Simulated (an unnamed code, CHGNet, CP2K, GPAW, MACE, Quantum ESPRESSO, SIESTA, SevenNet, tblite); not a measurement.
**SIESTA on CuH2SeO5 (P-1) (72 atoms): settings against a plane-wave reference**

Wanted: SIESTA inputs and outputs for CuH2SeO5 (P-1) (72 atoms), checked against a plane-wave reference.

Program: SIESTA 5.4.2. Level of theory: the method is named at each step. Results are calculated unless marked as measured.

In doubt: a PseudoDojo file used here is known to give poor structures and forces (steps 2, 3), which bears on pressures, cells, forces and phonons.

## (1) The structure

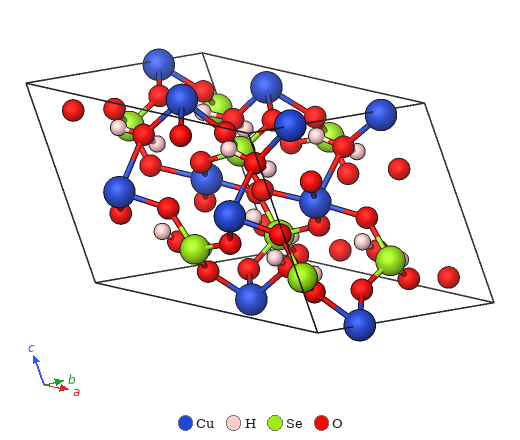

The cell as given, from a free direction (copper blue, hydrogen pink, selenium green, oxygen red). Bonds to atoms that aren't drawn are left out. Some periodic images of atoms are drawn too.

The cell holds 72 atoms: 8 Cu, 16 H, 8 Se and 40 O. Its edges and angles: a = 10.251 Å, b = 11.042 Å, c = 7.464 Å, α = 104.0°, β = 106.5°, γ = 97.2°. It derives from CuH2SeO5 (P-1), repeated 2×2×1. CuH2SeO5, space group P-1, structure from the Crystallography Open Database, 2 x 2 x 1 conventional cells; every coordinate displaced by a Gaussian of 0.02 Å; bonds to H set to neutron lengths (C-H 1.089, N-H 1.015, O-H 0.983, B-H 1.19 Å) where the listed ones are shorter. Then every atom was moved at random, 0.05 Å r.m.s. a Cartesian component (hydrogen 0.6 of that).

The yardstick, on the same geometry:

| Quantity | Value |
| --- | --- |
| method | Kohn-Sham DFT, PBE, SSSP efficiency 1.3.0 pseudopotentials, plane waves (Quantum ESPRESSO 7.5); sssp-pbe-1.3.0-efficiency, cutoffs 60/480 Ry, Γ point |
| r.m.s. force component | 2.06 eV/Å |
| longest force | 11.03 eV/Å |
| pressure | 8.54 GPa |
| time | 3.4 min on 4 MPI ranks of Arm Neoverse V2, shared host |
| CPU time | 14 min |

## (2) PBE, DZP, shift 0.01 Ry, mesh 500 Ry

Method: Kohn-Sham DFT, PBE, PseudoDojo 0.4.1 norm-conserving pseudopotentials (converted to PSML), numerical atomic orbitals (DZP), diagonalisation.

The .psml files are PseudoDojo norm-conserving potentials that we converted to this format, checked against plane waves on the same files for H, C, O, Si, Ge and Ca alone.

input.fdf reads:

```
SystemLabel cell
NumberOfAtoms 72
NumberOfSpecies 4
%block ChemicalSpeciesLabel
  1 29 Cu
  2 1 H
  3 34 Se
  4 8 O
%endblock ChemicalSpeciesLabel
LatticeConstant 1.0 Ang
%block LatticeVectors
  10.25060 0.00000 0.00000
  -1.37915 10.95553 0.00000
  -2.12233 -2.09052 6.84352
%endblock LatticeVectors
PAO.BasisSize DZP
PAO.EnergyShift 0.01 Ry
XC.Functional GGA
XC.Authors PBE
MeshCutoff 500 Ry
%block kgrid_Monkhorst_Pack
  1 0 0 0.0
  0 1 0 0.0
  0 0 1 0.0
%endblock kgrid_Monkhorst_Pack
SolutionMethod diagon
OccupationFunction FD
ElectronicTemperature 580 K
SCF.Mixer.Method Pulay
SCF.Mixer.Weight 0.05
SCF.Mixer.History 8
SCF.Mix Hamiltonian
MaxSCFIterations 300
SCF.DM.Tolerance 1e-04
SCF.H.Tolerance 1.0e-3 eV
WriteForces T
Write.HirshfeldPop T
Write.VoronoiPop T
Write.DM F
Write.H F
XML.Write F
AtomicCoordinatesFormat Fractional
%block AtomicCoordinatesAndAtomicSpecies
  0.99268 0.24817 0.99933 1
  0.26290 0.00907 0.51847 1
  0.26603 0.34929 0.18290 2
  0.23046 0.16022 0.81121 2
  0.19844 0.23586 0.27128 2
  0.29430 0.26582 0.72895 2
  0.03485 0.43522 0.72781 3
  0.47455 0.07366 0.27520 3
  0.19433 0.30711 0.20872 4
  0.31683 0.18584 0.79256 4
  0.10411 0.08758 0.87600 4
  0.39448 0.41374 0.10464 4
  0.08792 0.32908 0.84259 4
  0.41608 0.16812 0.13525 4
  0.14529 0.10509 0.36767 4
  0.36237 0.39306 0.63542 4
  0.09449 0.40958 0.54857 4
  0.40340 0.08699 0.46096 4
  0.99707 0.74804 0.97792 1
  0.25821 0.50566 0.50793 1
  0.26969 0.83705 0.17560 2
  0.22327 0.64883 0.81253 2
  0.20690 0.74153 0.26789 2
  0.29957 0.75815 0.73057 2
  0.03697 0.93620 0.73921 3
  0.46846 0.55958 0.27297 3
  0.18482 0.80707 0.21121 4
  0.31584 0.69510 0.79375 4
  0.10300 0.57788 0.87429 4
  0.41081 0.92055 0.12618 4
  0.09188 0.83266 0.85585 4
  0.41878 0.67656 0.14192 4
  0.12629 0.59997 0.34926 4
  0.36679 0.90523 0.65497 4
  0.07995 0.91010 0.55270 4
  0.41019 0.58602 0.46472 4
  0.50191 0.25327 0.00374 1
  0.75888 0.01146 0.52140 1
  0.76621 0.34557 0.18290 2
  0.73213 0.16105 0.82945 2
  0.70444 0.23564 0.26661 2
  0.79141 0.26839 0.72766 2
  0.53219 0.43612 0.72660 3
  0.96395 0.06188 0.25885 3
  0.69220 0.30486 0.20719 4
  0.80684 0.19235 0.77237 4
  0.59722 0.07573 0.87508 4
  0.90727 0.41862 0.12925 4
  0.58220 0.33647 0.84810 4
  0.90087 0.16762 0.15376 4
  0.63052 0.10298 0.33877 4
  0.85520 0.40524 0.65983 4
  0.59451 0.41611 0.55063 4
  0.90536 0.08676 0.45522 4
  0.49050 0.74146 0.99002 1
  0.74868 0.50642 0.51410 1
[... 12 atom lines left out ...]
  0.64104 0.60080 0.35769 4
  0.85626 0.89837 0.64905 4
  0.59291 0.90487 0.55791 4
  0.89818 0.58950 0.46259 4
%endblock AtomicCoordinatesAndAtomicSpecies
```

Command:

```sh
$ OMP_NUM_THREADS=1 mpirun -np 2 siesta < input.fdf > output.txt
```

What it wrote:

```text
Version         : 5.4.2
reinit: System Name:
reinit: System Label: cell
initatom: Reading input for the pseudopotentials and atomic orbitals ----------
Species number:   1 Atomic number:   29 Label: Cu
Species number:   2 Atomic number:    1 Label: H
Species number:   3 Atomic number:   34 Label: Se
Species number:   4 Atomic number:    8 Label: O
Ground state valence configuration (from tables):   4s01  4p00  3d10  4f00
Ground state valence configuration (from tables):   1s01  2p00  3d00  4f00
Ground state valence configuration (from tables):   4s02  4p04  4d00  4f00
Ground state valence configuration (from tables):   2s02  2p04  3d00  4f00
---- Processing specs for species: Cu
GGA--PBE XC_GGA_X_PBE--XC_GGA_C_PBE pb
Semicore shell(s) with  8 electrons included in the valence for Cu
---- Processing specs for species: H
GGA--PBE XC_GGA_X_PBE--XC_GGA_C_PBE pb
---- Processing specs for species: Se
GGA--PBE XC_GGA_X_PBE--XC_GGA_C_PBE pb
Semicore shell(s) with 10 electrons included in the valence for Se
---- Processing specs for species: O
GGA--PBE XC_GGA_X_PBE--XC_GGA_C_PBE pb
Semicore shell(s): 3s 3p
Fallback to non-perturbative polarization scheme for Cu
Please see the manual if this is not desired in principle
Semicore shell(s): 3d
Fallback to non-perturbative polarization scheme for Se
Please see the manual if this is not desired in principle
Cu pseudopotential only contains V_ls up to l=2 -- lmxkb reset.
H pseudopotential only contains V_ls up to l=1 -- lmxkb reset.
Se pseudopotential only contains V_ls up to l=2 -- lmxkb reset.
O pseudopotential only contains V_ls up to l=2 -- lmxkb reset.
Using PAO.SplitTailNorm
%block ChemicalSpeciesLabel
    1   29 Cu                      # Species index, atomic number, species label
    2    1 H                       # Species index, atomic number, species label
    3   34 Se                      # Species index, atomic number, species label
[... lines left out ...]
Total number of electrons:   536.000000
[... lines left out ...]
       -2.122330   -2.090520    6.843520
outcell: Cell vector modules (Ang)   :   10.250600   11.041997    7.463801
outcell: Cell angles (23,13,12) (deg):    104.0270    106.5200     97.1750
outcell: Cell volume (Ang**3)        :    768.5325
Gamma-point calculation with interaction between periodic images
Gamma-point calculation with interaction between periodic images
Some features might not work optimally:
Some features might not work optimally:
e.g. DM initialization from atomic data
e.g. DM initialization from atomic data
new_DM -- step:     1
Initializing Density Matrix...
Attempting to read DM from file... Failed...
DM filled with atomic data:
InitMesh: MESH = 144 x 144 x 96 = 1990656
InitMesh: Mesh cutoff (required, used) =   500.000   522.042 Ry
stepf: Fermi-Dirac step function
        iscf     Eharris(eV)        E_KS(eV)     FreeEng(eV)     dDmax    Ef(eV) dHmax(eV)
   scf:    1   -79849.285301   -83889.539491   -83890.210686  1.541174  1.781733116.342187
   scf:    2   -86366.187408   -85610.648466   -85610.805776  2.686854 -1.124262 44.006957
   scf:    3   -85557.522926   -85668.702589   -85668.816801  1.032632 -2.220778 52.094506
   scf:    4   -85750.968480   -85744.526935   -85744.780119  0.539376 -2.613950 24.967358
[...]
scf:   42   -85812.175077   -85812.175081   -85812.465805  0.000019 -4.818813  0.001094
   scf:   43   -85812.175073   -85812.175077   -85812.465805  0.000035 -4.818782  0.000947
SCF Convergence by DM+H criterion
max |DM_out - DM_in|         :     0.0000349301
max |H_out - H_in|      (eV) :     0.0009468252
SCF cycle converged after 43 iterations
Using DM_out to compute the final energy and forces
siesta: E_KS(eV) =           -85812.1751
siesta: E_KS - E_eggbox =    -85812.1751
siesta: Atomic forces (eV/Ang):
     1    0.623364    0.475864   -0.058994
     2   -2.485337   -1.145806   -0.470141
     3    4.262727    1.601787   -1.115445
[...]
71    8.118066    0.538297   -9.574062
    72   -0.141590    0.588281    1.180333
----------------------------------------
   Tot    0.000728   -0.005982   -0.008528
----------------------------------------
   Max   12.160873
   Res    2.627322    sqrt( Sum f_i^2 / 3N )
----------------------------------------
   Max   12.160873    constrained
Stress tensor Voigt[x,y,z,yz,xz,xy] (kbar):     -221.23     -133.91     -162.46        9.35       15.26      -18.56
(Free)E + p*V (eV/cell)   -85729.7055
Target enthalpy (eV/cell)   -85812.4658
siesta: Program's energy decomposition (eV):
siesta: Ebs     =    -14832.405354
siesta: Eions   =    105122.456745
siesta: Ena     =      7192.745897
siesta: Ekin    =     48543.023420
siesta: Enl     =    -21790.848008
siesta: DEna    =       356.165691
siesta: DUscf   =        58.808380
siesta: Ex      =    -14226.849298
siesta: Ec      =      -822.764414
siesta: Exc     =    -15049.613712
siesta: Eharris =    -85812.175073
siesta: Etot    =    -85812.175077
siesta: FreeEng =    -85812.465805
siesta: Final energy (eV):
siesta:  Band Struct. =  -14832.405354
siesta:       Kinetic =   48543.023420
siesta:       Hartree =   34402.709484
siesta:         Exch. =  -14226.849298
siesta:         Corr. =    -822.764414
siesta:   Exch.-corr. =  -15049.613712
siesta:  Ion-electron = -117949.109305
siesta:       Ion-ion =  -35759.184964
siesta:         Total =  -85812.175077
siesta:         Fermi =      -4.818782
siesta: Stress tensor (static) (eV/Ang**3):
siesta:    -0.138079   -0.011585    0.009524
siesta:    -0.011585   -0.083581    0.005835
siesta:     0.009525    0.005835   -0.101398
siesta: Cell volume =        768.532468 Ang**3
siesta: Pressure (static):
siesta:                Solid            Molecule  Units
siesta:           0.00117285          0.00113382  Ry/Bohr**3
siesta:           0.10768622          0.10410255  eV/Ang**3
siesta:         172.53234028        166.79067835  kBar
    Orbital volume contribution        =          19.518815 eV
    (Free)E + p_basis*V_orbitals       =      -85792.946990 eV
    (Free)Eharris+ p_basis*V_orbitals  =      -85792.946986 eV
Hirshfeld Atomic Populations:
Atom #   charge [q] valence [e]  Species
     1     0.620686   18.379314  Cu
     2     0.617324   18.382676  Cu
     3     0.036278    0.963722  H
     4     0.042437    0.957563  H
     5     0.061339    0.938661  H
[...]
7     0.653087   15.346913  Se
     8     0.654855   15.345145  Se
     9    -0.217614    6.217614  O
    10    -0.190149    6.190149  O
    11    -0.291384    6.291384  O
[...]
19     0.637269   18.362731  Cu
[...]
25     0.645439   15.354561  Se
[...]
--------------------
 Total    -0.000003
Voronoi Atomic Populations:
Atom #   charge [q] valence [e]  Species
[...]
55     0.769593   18.230407  Cu
    56     0.711876   18.288124  Cu
[...]
59     0.073630    0.926370  H
    60     0.057111    0.942889  H
    61     0.803763   15.196237  Se
    62     0.793604   15.206396  Se
[...]
71    -0.351157    6.351157  O
    72    -0.396687    6.396687  O
--------------------
 Total    -0.000003
```

Banners, paths, timers and routine set-up lines are dropped from the logs unmarked, and long logs keep their key lines alone; longer cuts are marked.

Compared with the plane-wave run:

```yaml
r_m_s_force_component: 2.627 eV/Å
r_m_s_difference_of_force_components: 1095 meV/Å
longest_difference_of_force_vectors: 3496 meV/Å
force_difference_over_r_m_s_force: 53.14 %
slope_of_forces_against_the_reference_s: 1.172
correlation_of_force_components: 0.9191
pressure: 17.25 GPa
pressure_difference: 8.713 GPa
```

This run lies far from the reference in forces at the same functional. Basis and potentials both differ; the latter hold 536 valence electrons against the reference's 392.

Length of the force difference by element (eV/Å):

| element | atoms | mean | most |
| --- | --- | --- | --- |
| Cu | 8 | 0.13 | 0.25 |
| H | 16 | 0.43 | 0.51 |
| O | 40 | 2.3 | 3.5 |
| Se | 8 | 0.85 | 1.1 |

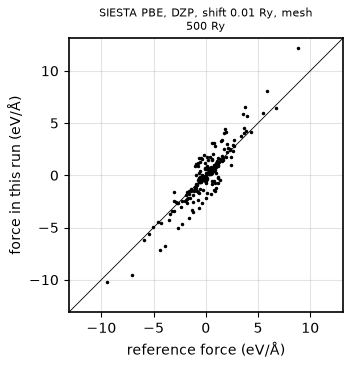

Force components against those of the reference; the line marks equality.

A closer look about O10, whose charge lies farthest from its element's mean: 11 atoms, nearest first, numbered in the order of the input, with positions taken from that point.

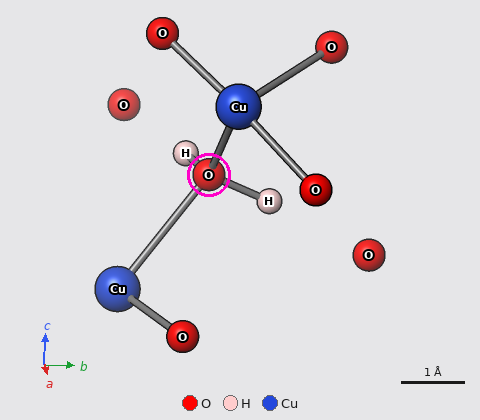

The atoms of the table, within 2.9 Å (arrows a, b, c point along x, y, z); some may hide others; the central atom is ringed.

| atom | x | y | z | distance (Å) | bonds | Hirshfeld charge (e) | Fx | Fy | Fz (eV/Å) |
| --- | --- | --- | --- | --- | --- | --- | --- | --- | --- |
| O10 | 0.00 | 0.00 | 0.00 | 0.00 | 3 | -0.19 | 1.38 | 4.16 | -2.69 |
| H4 | -0.89 | -0.32 | 0.13 | 0.95 | 1 | 0.04 | -2.43 | -1.17 | 1.14 |
| H6 | -0.21 | 1.01 | -0.44 | 1.12 | 1 | 0.08 | 0.94 | -2.56 | 1.01 |
| Cu37 | 1.36 | 0.30 | 1.45 | 2.00 | 5 | 0.64 | 0.41 | 0.49 | -0.36 |
| Cu2 | 0.27 | -1.36 | -1.88 | 2.33 | 4 | 0.62 | -2.49 | -1.15 | -0.47 |
| O14 | 0.31 | -0.91 | 2.35 | 2.54 | 2 | -0.30 | -1.61 | 1.27 | -0.29 |
| O11 | -2.22 | -1.25 | 0.57 | 2.61 | 1 | -0.29 | -0.30 | 1.68 | 1.73 |
| O12 | -0.18 | 1.84 | 2.14 | 2.83 | 2 | -0.27 | 0.08 | -0.75 | -0.43 |
| O16 | 0.51 | 2.60 | -1.08 | 2.86 | 2 | -0.26 | -4.13 | -0.70 | -1.38 |
| O49 | 2.39 | 1.53 | 0.38 | 2.87 | 2 | -0.31 | 1.49 | -3.55 | 2.05 |
| O18 | 1.73 | -0.39 | -2.27 | 2.88 | 2 | -0.33 | 0.95 | 1.43 | 1.57 |

Forces lie 53 % from the reference's.

The difference per atom is largest on O (2.3 eV/Å on average, against 0.85 on Se).

## (3) PBE, SZP, shift 0.01 Ry, mesh 500 Ry

Method: Kohn-Sham DFT, PBE, PseudoDojo 0.4.1 norm-conserving pseudopotentials (converted to PSML), numerical atomic orbitals (SZP), diagonalisation.

Edit input.fdf of step 2 so:

```diff
@@ -15,3 +15,3 @@
 %endblock LatticeVectors
-PAO.BasisSize DZP
+PAO.BasisSize SZP
 PAO.EnergyShift 0.01 Ry
```

What it wrote:

```text
Version         : 5.4.2
reinit: System Name:
reinit: System Label: cell
initatom: Reading input for the pseudopotentials and atomic orbitals ----------
Species number:   1 Atomic number:   29 Label: Cu
Species number:   2 Atomic number:    1 Label: H
Species number:   3 Atomic number:   34 Label: Se
Species number:   4 Atomic number:    8 Label: O
Ground state valence configuration (from tables):   4s01  4p00  3d10  4f00
Ground state valence configuration (from tables):   1s01  2p00  3d00  4f00
[... lines left out ...]
        iscf     Eharris(eV)        E_KS(eV)     FreeEng(eV)     dDmax    Ef(eV) dHmax(eV)
[... lines left out ...]
SCF Convergence by DM+H criterion
[... lines left out ...]
SCF cycle converged after 43 iterations
[... lines left out ...]
   Max   14.324994
[... lines left out ...]
   Max   14.324994    constrained
Stress tensor Voigt[x,y,z,yz,xz,xy] (kbar):     -268.96     -178.52     -194.61       14.99       17.27      -24.56
[... lines left out ...]
siesta: FreeEng =    -85778.478636
[... lines left out ...]
siesta:         Fermi =      -4.897476
[... lines left out ...]
siesta:           0.00145492          0.00136402  Ry/Bohr**3
siesta:           0.13358431          0.12523820  eV/Ang**3
siesta:         214.02566256        200.65371557  kBar
    Orbital volume contribution        =          16.621693 eV
    (Free)E + p_basis*V_orbitals       =      -85761.856943 eV
    (Free)Eharris+ p_basis*V_orbitals  =      -85761.856946 eV
Hirshfeld Atomic Populations:
Atom #   charge [q] valence [e]  Species
     1     0.595111   18.404889  Cu
     2     0.595726   18.404274  Cu
     3     0.041605    0.958395  H
     4     0.047215    0.952785  H
     5     0.067004    0.932996  H
[...]
7     0.694592   15.305408  Se
     8     0.697610   15.302390  Se
     9    -0.245198    6.245198  O
    10    -0.212551    6.212551  O
    11    -0.297611    6.297611  O
[...]
19     0.612606   18.387394  Cu
[...]
25     0.687439   15.312561  Se
[...]
--------------------
 Total     0.000010
Voronoi Atomic Populations:
Atom #   charge [q] valence [e]  Species
[...]
55     0.729636   18.270364  Cu
    56     0.686253   18.313747  Cu
[...]
59     0.071276    0.928724  H
    60     0.052430    0.947570  H
    61     0.910860   15.089140  Se
    62     0.900070   15.099930  Se
[...]
71    -0.362320    6.362320  O
    72    -0.400410    6.400410  O
--------------------
 Total     0.000010
```

Numbers from this run, and their distance from the reference:

```yaml
r_m_s_force_component: 3.272 eV/Å
r_m_s_difference_of_force_components: 1841 meV/Å
longest_difference_of_force_vectors: 5783 meV/Å
force_difference_over_r_m_s_force: 89.37 %
slope_of_forces_against_the_reference_s: 1.363
correlation_of_force_components: 0.8577
pressure: 21.4 GPa
pressure_difference: 12.86 GPa
```

This is a coarse setting, run to see what it loses.

Against the first run (53 %), the force difference from the reference is 89 %, with 640 basis functions against 896: the smaller basis costs accuracy.

[end of part 1 of 2]

[Also dropped from logs without a mark: logging warnings of Python, and SIESTA's first energy breakdown and zero terms.]

[Logs are printed without paths, hosts, clocks, repeated set-up lines and the standing remarks that a program may print on its own settings, such as how far it seeks lower states.]

[Hosts, paths, dates, database ids (printed as entryN), source tags and the programs' standing remarks are cut or masked in the printed files.]
